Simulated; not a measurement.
# Preparing ZnO (P6_3mc) as a host crystal, part 3 of 5

Before any defect goes in: ZnO (P6_3mc) at rest, and how it screens a charge.

Plane-wave PAW DFT, HSE06; relaxation of the host's cell and atoms (the session's first sound run).

So far. Step 3 (Dielectric tensors of the host): The principal values of the electronic dielectric tensor are 5.35, 5.35 and 5.38. The principal values of the static dielectric tensor are 10.39, 10.39 and 11.40.

### Step 4. Defect free supercell relaxed in its symmetry

This step: plane-wave PAW DFT, PBEsol; relaxation of the defect-free supercell in its symmetry.

System of this step: ZnO (P6_3mc). The cell holds 128 atoms: 64 Zn and 64 O. Its edges and angles: a = 15.357 Å, b = 15.357 Å, c = 12.301 Å, α = 125.3°, β = 125.3°, γ = 94.3°.

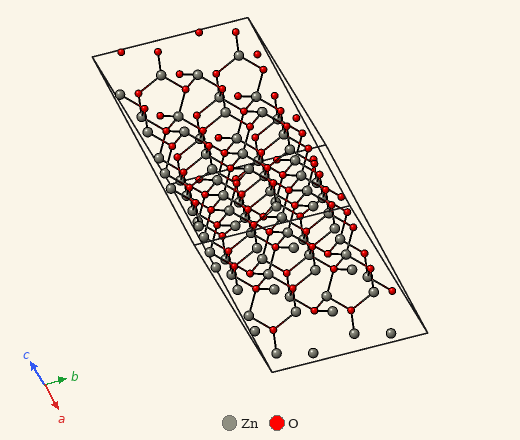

The cell of this step (zinc grey, oxygen red). Bonds to atoms that aren't drawn are left out. Some periodic images of atoms are drawn too.

Contents of pristine.symmetric/input.yaml:

```yaml
crystal:
  lattice:
    - [-9.7501266201, 5.6292382288, 10.4437671849]
    - [9.7501266201, -5.6292382288, 10.4437671849]
    - [3.2500422067, 5.6292382288, -10.4437671849]
  atoms:
    - { symbol: Zn, position: [0.2083065124, 0.0416398456, 0.0] }
    - { symbol: Zn, position: [0.2083065124, 0.2916398456, 0.25] }
    - { symbol: Zn, position: [0.4583065124, 0.0416398456, 0.25] }
    - { symbol: Zn, position: [0.4583065124, 0.2916398456, 0.0] }
    - { symbol: Zn, position: [0.1666398456, 0.0833065124, 0.25] }
    - { symbol: Zn, position: [0.1666398456, 0.3333065123, 0.0] }
    - { symbol: Zn, position: [0.4166398456, 0.0833065124, 0.0] }
    - { symbol: Zn, position: [0.4166398456, 0.3333065123, 0.25] }
    - { symbol: O, position: [0.0534376544, 0.1367709876, 0.25] }
    - { symbol: O, position: [0.0534376544, 0.3867709876, 0.0] }
    - { symbol: O, position: [0.3034376543, 0.1367709876, 0.0] }
    - { symbol: O, position: [0.3034376543, 0.3867709876, 0.25] }
    - { symbol: O, position: [0.0117709876, 0.1784376544, 0.0] }
    - { symbol: O, position: [0.0117709876, 0.4284376543, 0.25] }
    - { symbol: O, position: [0.2617709876, 0.1784376544, 0.25] }
    - { symbol: O, position: [0.2617709876, 0.4284376543, 0.0] }
    - { symbol: Zn, position: [0.2083065124, 0.0416398456, 0.5] }
    - { symbol: Zn, position: [0.2083065124, 0.2916398456, 0.75] }
    - { symbol: Zn, position: [0.4583065124, 0.0416398456, 0.75] }
    - { symbol: Zn, position: [0.4583065124, 0.2916398456, 0.5] }
    - { symbol: Zn, position: [0.1666398456, 0.0833065124, 0.75] }
    - { symbol: Zn, position: [0.1666398456, 0.3333065123, 0.5] }
    - { symbol: Zn, position: [0.4166398456, 0.0833065124, 0.5] }
    - { symbol: Zn, position: [0.4166398456, 0.3333065123, 0.75] }
    - { symbol: O, position: [0.0534376544, 0.1367709876, 0.75] }
    - { symbol: O, position: [0.0534376544, 0.3867709876, 0.5] }
    - { symbol: O, position: [0.3034376543, 0.1367709876, 0.5] }
    - { symbol: O, position: [0.3034376543, 0.3867709876, 0.75] }
    - { symbol: O, position: [0.0117709876, 0.1784376544, 0.5] }
    - { symbol: O, position: [0.0117709876, 0.4284376543, 0.75] }
[... 92 atom lines left out ...]
    - { symbol: O, position: [0.8034376543, 0.6367709877, 0.5] }
    - { symbol: O, position: [0.8034376543, 0.8867709876, 0.75] }
    - { symbol: O, position: [0.5117709876, 0.6784376544, 0.5] }
    - { symbol: O, position: [0.5117709876, 0.9284376544, 0.75] }
    - { symbol: O, position: [0.7617709877, 0.6784376544, 0.75] }
    - { symbol: O, position: [0.7617709877, 0.9284376544, 0.5] }
basis:
  ecutwfc: 420
  xc_grid: 2
hamiltonian:
  xc: pbesol
kpoints:
  mp_grid: { grid: [1, 1, 1] }
scf:
  occupations: { method: fermi_dirac, width: 0.01 }
  max_iter: 100
  lower_state_search: "off"
output:
  forces: true
relax:
  f_tol: 0.015
  max_steps: 60
  escape_saddle: false
checkpoint:
  write: "../pristine.symmetric.run"
  compress: false
  write_wavefunctions: false
  write_every: 100000
```

Command:

```
dft run input.yaml --threads 10 --pin off --max-ram 65945MiB --backend cuda --events-out ev --progress --plain --runs-dir out
```

Numbers of over 12 decimals in the logs are rounded to 6 here.

Output:

```text
[...]
device memory: the entry about to start is reckoned to put 5.2 GiB on a device that reports 78.6 GiB free
GPU FFT provider: cuFFT
GPU libraries: cuBLAS 13.8.2, cuFFT 12.4.0, cuSOLVER 12.3.4
Crystal: 128 atoms, lattice volume = 1528.572 Å³
Basis set: ecut = 420 eV, 29931 PW (Γ), exchange–correlation on 216×216×180 points (8 copies of the dense FFT grid, shifted against one another)
Bands: 704, of which v1, the nominal top of the filled ones, is band 576 counted from 1 (575 counted from 0)
Symmetry: 128 space group operations
[...]
k-points: 1
[...]
GPU buffer pool allocated for 1049760 grid points (all kernels)
GPU transforms: local potential and band sums: pruned to the plane-wave sphere, on 108×108×81
[...]
SCF iter   1: F=—  HF=-245895.661030 eV  |F-HF|=—  |Δ(HF+E_count)|=         —  Δρ=1.47e-2  dr2=2.58e0  ethr=1.77e-3  ⟨swp⟩=5.0  Hψ=2785  notcnv=0  defer=20
[...]
SCF iter   7: F=-245894.973616 eV  HF=-245894.973615 eV  |F-HF|=1.39e-6  |Δ(HF+E_count)|=   1.29e-5  Δρ=8.13e-6  dr2=1.05e-6  ethr=4.88e-10  ⟨swp⟩=4.0  Hψ=2429  notcnv=0
SCF 1 converged in 7 iterations: F = -245894.973616 eV  dr2 = 1.05e-6
[...]
relax step   1: F+E_penalty+E_count = -245894.97361636 eV  Δ(F+E_penalty+E_count) = +0.000e0 eV  max|allowed force component| = 1.164e-2 eV/Å  Δτ_max = 0.0000 Å  (7 SCF iters, dr2 threshold 5.63e-6 eV, accepted)
[...]
SCF iter   3: F=-245894.973617 eV  HF=-245894.973617 eV  |F-HF|=7.39e-9  |Δ(HF+E_count)|=   7.11e-7  Δρ=2.02e-6  dr2=5.01e-8  ethr=8.68e-12  ⟨swp⟩=2.0  Hψ=2331  notcnv=0
SCF 2 converged in 3 iterations: F = -245894.973617 eV  dr2 = 5.01e-8
relax step   2: F+E_penalty+E_count = -245894.97361673 eV  Δ(F+E_penalty+E_count) = -3.680e-7 eV  max|allowed force component| = 1.164e-2 eV/Å  Δτ_max = 0.0000 Å  (3 SCF iters, accepted)
SCF converged after 3 iterations
Free energy (F): -245894.973617 eV
[...]
Internal energy: -245894.973617 eV  (E = F + TS)
E sigma→0 (E₀):  -245894.973617 eV
Fermi energy:    7.376545 eV
[...]
--- Forces (eV/Å), atoms counted from 1 ---
  atom   1  Zn    -0.00091982     0.00053106     0.01164282
  atom   2  Zn    -0.00091982     0.00053106     0.01164282
  atom   3  Zn    -0.00091982     0.00053106     0.01164282
  atom   4  Zn    -0.00091982     0.00053106     0.01164282
  atom   5  Zn     0.00091982    -0.00053106     0.01164282
  atom   6  Zn     0.00091982    -0.00053106     0.01164282
  atom   7  Zn     0.00091982    -0.00053106     0.01164282
  atom   8  Zn     0.00091982    -0.00053106     0.01164282
  atom   9  O     -0.00763691     0.00440917    -0.01164042
  atom  10  O     -0.00763691     0.00440917    -0.01164042
  atom  11  O     -0.00763691     0.00440917    -0.01164042
  atom  12  O     -0.00763691     0.00440917    -0.01164042
  atom  13  O      0.00763691    -0.00440917    -0.01164042
  atom  14  O      0.00763691    -0.00440917    -0.01164042
  atom  15  O      0.00763691    -0.00440917    -0.01164042
  atom  16  O      0.00763691    -0.00440917    -0.01164042
  atom  17  Zn    -0.00091982     0.00053106     0.01164282
  atom  18  Zn    -0.00091982     0.00053106     0.01164282
  atom  19  Zn    -0.00091982     0.00053106     0.01164282
  atom  20  Zn    -0.00091982     0.00053106     0.01164282
  atom  21  Zn     0.00091982    -0.00053106     0.01164282
  atom  22  Zn     0.00091982    -0.00053106     0.01164282
  atom  23  Zn     0.00091982    -0.00053106     0.01164282
  atom  24  Zn     0.00091982    -0.00053106     0.01164282
  atom  25  O     -0.00763691     0.00440917    -0.01164042
  atom  26  O     -0.00763691     0.00440917    -0.01164042
  atom  27  O     -0.00763691     0.00440917    -0.01164042
  atom  28  O     -0.00763691     0.00440917    -0.01164042
  atom  29  O      0.00763691    -0.00440917    -0.01164042
  atom  30  O      0.00763691    -0.00440917    -0.01164042
  atom  31  O      0.00763691    -0.00440917    -0.01164042
  atom  32  O      0.00763691    -0.00440917    -0.01164042
  atom  33  Zn    -0.00091982     0.00053106     0.01164282
  atom  34  Zn    -0.00091982     0.00053106     0.01164282
  atom  35  Zn    -0.00091982     0.00053106     0.01164282
  atom  36  Zn    -0.00091982     0.00053106     0.01164282
  atom  37  Zn     0.00091982    -0.00053106     0.01164282
  atom  38  Zn     0.00091982    -0.00053106     0.01164282
  atom  39  Zn     0.00091982    -0.00053106     0.01164282
  atom  40  Zn     0.00091982    -0.00053106     0.01164282
[...]
atom 117  Zn     0.00091982    -0.00053106     0.01164282
  atom 118  Zn     0.00091982    -0.00053106     0.01164282
  atom 119  Zn     0.00091982    -0.00053106     0.01164282
  atom 120  Zn     0.00091982    -0.00053106     0.01164282
  atom 121  O     -0.00763691     0.00440917    -0.01164042
  atom 122  O     -0.00763691     0.00440917    -0.01164042
  atom 123  O     -0.00763691     0.00440917    -0.01164042
  atom 124  O     -0.00763691     0.00440917    -0.01164042
  atom 125  O      0.00763691    -0.00440917    -0.01164042
  atom 126  O      0.00763691    -0.00440917    -0.01164042
  atom 127  O      0.00763691    -0.00440917    -0.01164042
  atom 128  O      0.00763691    -0.00440917    -0.01164042
  max |Σ_I F_I| component: 1.53e-4 eV/Å
--- Relaxed structure (2 steps of the walk, 2 accepted, 0 SCFs on fresh bases) ---
  F+E_penalty+E_count = -245894.97361673 eV   max|allowed force component| = 1.164e-2 eV/Å
  atoms:
    - { symbol: Zn, position: [0.208307, 0.041640, 0.0] }
    - { symbol: Zn, position: [0.208307, 0.291640, 0.250000] }
    - { symbol: Zn, position: [0.458307, 0.041640, 0.25] }
    - { symbol: Zn, position: [0.458307, 0.291640, 0.0] }
    - { symbol: Zn, position: [0.1666398456, 0.083307, 0.250000] }
    - { symbol: Zn, position: [0.166640, 0.333307, -2.7755575615628914e-17] }
    - { symbol: Zn, position: [0.416640, 0.083307, 5.551115123125783e-17] }
    - { symbol: Zn, position: [0.416640, 0.333307, 0.250000] }
    - { symbol: O, position: [0.053438, 0.136771, 0.250000] }
    - { symbol: O, position: [0.053438, 0.386771, -5.551115123125783e-17] }
    - { symbol: O, position: [0.303438, 0.136771, 2.7755575615628914e-17] }
    - { symbol: O, position: [0.303438, 0.386771, 0.250000] }
    - { symbol: O, position: [0.011771, 0.178438, 0.0] }
    - { symbol: O, position: [0.011771, 0.428438, 0.25] }
    - { symbol: O, position: [0.261771, 0.178438, 0.250000] }
    - { symbol: O, position: [0.261771, 0.428438, 0.0] }
    - { symbol: Zn, position: [0.208307, 0.041640, 0.500000] }
    - { symbol: Zn, position: [0.208307, 0.291640, 0.750000] }
    - { symbol: Zn, position: [0.458307, 0.041640, 0.750000] }
    - { symbol: Zn, position: [0.458307, 0.291640, 0.500000] }
    - { symbol: Zn, position: [0.166640, 0.083307, 0.750000] }
    - { symbol: Zn, position: [0.166640, 0.333307, 0.500000] }
    - { symbol: Zn, position: [0.416640, 0.083307, 0.500000] }
    - { symbol: Zn, position: [0.416640, 0.333307, 0.750000] }
    - { symbol: O, position: [0.053438, 0.136771, 0.750000] }
    - { symbol: O, position: [0.053438, 0.386771, 0.500000] }
    - { symbol: O, position: [0.303438, 0.136771, 0.500000] }
    - { symbol: O, position: [0.303438, 0.386771, 0.750000] }
    - { symbol: O, position: [0.011771, 0.178438, 0.500000] }
    - { symbol: O, position: [0.011771, 0.428438, 0.750000] }
    - { symbol: O, position: [0.261771, 0.178438, 0.750000] }
    - { symbol: O, position: [0.261771, 0.428438, 0.500000] }
    - { symbol: Zn, position: [0.208307, 0.541640, -5.551115123125783e-17] }
    - { symbol: Zn, position: [0.208307, 0.791640, 0.250000] }
    - { symbol: Zn, position: [0.458307, 0.541640, 0.250000] }
    - { symbol: Zn, position: [0.458307, 0.791640, 0.0] }
    - { symbol: Zn, position: [0.166640, 0.583307, 0.250000] }
    - { symbol: Zn, position: [0.166640, 0.833307, -1.1102230246251565e-16] }
    - { symbol: Zn, position: [0.416640, 0.583307, 0.0] }
    - { symbol: Zn, position: [0.416640, 0.833307, 0.250000] }
    - { symbol: O, position: [0.053438, 0.636771, 0.250000] }
    - { symbol: O, position: [0.053438, 0.886771, 0.0] }
    - { symbol: O, position: [0.303438, 0.636771, 0.0] }
    - { symbol: O, position: [0.303438, 0.886771, 0.250000] }
    - { symbol: O, position: [0.011771, 0.678438, 0.0] }
    - { symbol: O, position: [0.011771, 0.928438, 0.25] }
    - { symbol: O, position: [0.261771, 0.678438, 0.25] }
    - { symbol: O, position: [0.261771, 0.928438, 0.0] }
    - { symbol: Zn, position: [0.208307, 0.541640, 0.500000] }
    - { symbol: Zn, position: [0.208307, 0.791640, 0.75] }
    - { symbol: Zn, position: [0.458307, 0.541640, 0.750000] }
    - { symbol: Zn, position: [0.458307, 0.791640, 0.500000] }
    - { symbol: Zn, position: [0.1666398456, 0.583307, 0.750000] }
    - { symbol: Zn, position: [0.166640, 0.833307, 0.500000] }
    - { symbol: Zn, position: [0.416640, 0.583307, 0.500000] }
    - { symbol: Zn, position: [0.4166398456, 0.833307, 0.750000] }
    - { symbol: O, position: [0.053438, 0.636771, 0.750000] }
    - { symbol: O, position: [0.053438, 0.886771, 0.500000] }
    - { symbol: O, position: [0.303438, 0.636771, 0.500000] }
    - { symbol: O, position: [0.303438, 0.886771, 0.75] }
    - { symbol: O, position: [0.011771, 0.678438, 0.5] }
    - { symbol: O, position: [0.011771, 0.928438, 0.750000] }
    - { symbol: O, position: [0.261771, 0.678438, 0.750000] }
    - { symbol: O, position: [0.261771, 0.928438, 0.5] }
    - { symbol: Zn, position: [0.708307, 0.0416398456, 0.0] }
    - { symbol: Zn, position: [0.708307, 0.291640, 0.250000] }
    - { symbol: Zn, position: [0.958307, 0.0416398456, 0.25] }
    - { symbol: Zn, position: [0.958307, 0.291640, 0.0] }
    - { symbol: Zn, position: [0.666640, 0.083307, 0.250000] }
    - { symbol: Zn, position: [0.666640, 0.333307, 5.551115123125783e-17] }
    - { symbol: Zn, position: [0.916640, 0.083307, 1.1102230246251565e-16] }
    - { symbol: Zn, position: [0.916640, 0.333307, 0.250000] }
    - { symbol: O, position: [0.553438, 0.136771, 0.250000] }
    - { symbol: O, position: [0.553438, 0.386771, 0.0] }
    - { symbol: O, position: [0.803438, 0.136771, 0.0] }
    - { symbol: O, position: [0.803438, 0.386771, 0.250000] }
    - { symbol: O, position: [0.511771, 0.178438, 2.7755575615628914e-17] }
    - { symbol: O, position: [0.511771, 0.428438, 0.250000] }
    - { symbol: O, position: [0.761771, 0.178438, 0.250000] }
    - { symbol: O, position: [0.761771, 0.428438, 8.326672684688674e-17] }
[...]
- { symbol: Zn, position: [0.666640, 0.583307, 0.250000] }
    - { symbol: Zn, position: [0.666640, 0.833307, -5.551115123125783e-17] }
    - { symbol: Zn, position: [0.916640, 0.583307, 5.551115123125783e-17] }
    - { symbol: Zn, position: [0.916640, 0.833307, 0.250000] }
[...]
- { symbol: O, position: [0.511771, 0.678438, -2.7755575615628914e-17] }
    - { symbol: O, position: [0.511771, 0.928438, 0.250000] }
    - { symbol: O, position: [0.761771, 0.678438, 0.25] }
    - { symbol: O, position: [0.761771, 0.928438, 8.326672684688674e-17] }
    - { symbol: Zn, position: [0.708307, 0.541640, 0.500000] }
    - { symbol: Zn, position: [0.708307, 0.791640, 0.750000] }
    - { symbol: Zn, position: [0.958307, 0.541640, 0.750000] }
    - { symbol: Zn, position: [0.958307, 0.791640, 0.500000] }
    - { symbol: Zn, position: [0.6666398456, 0.583307, 0.750000] }
    - { symbol: Zn, position: [0.666640, 0.833307, 0.500000] }
    - { symbol: Zn, position: [0.916640, 0.583307, 0.5] }
    - { symbol: Zn, position: [0.916640, 0.833307, 0.750000] }
    - { symbol: O, position: [0.553438, 0.636771, 0.750000] }
    - { symbol: O, position: [0.553438, 0.886771, 0.500000] }
    - { symbol: O, position: [0.803438, 0.636771, 0.5] }
    - { symbol: O, position: [0.803438, 0.886771, 0.75] }
    - { symbol: O, position: [0.511771, 0.678438, 0.500000] }
    - { symbol: O, position: [0.511771, 0.928438, 0.750000] }
    - { symbol: O, position: [0.761771, 0.678438, 0.750000] }
    - { symbol: O, position: [0.761771, 0.928438, 0.5] }
```

The job ended after 2.7 s (1 × NVIDIA H100 80GB HBM3 with 10 threads of AMD EPYC 7R13 (Zen 3), shared host; peak memory 1.3 GiB; 6 s of CPU time).

Hardly anything moved in the relaxation; the energy changed by under 0.2 meV an atom.

[end of part 3 of 5]

[Logs are printed without paths, hosts, clocks, repeated set-up lines and the standing remarks that a program may print on its own settings, such as how far it seeks lower states.]

[Hosts, paths, dates, database ids (printed as entryN), source tags and the programs' standing remarks are cut or masked in the printed files.]

[Runs of the host that timed out are not shown.]

[For some hosts the program warned that the k-mesh of the response run may be too coarse for force constants and the static dielectric constant; such warnings are not always shown.]

[The program warned that the k-mesh of a response run behind this text may be too coarse: force constants, and the static dielectric constant and all else formed from them, are not shown converged.]
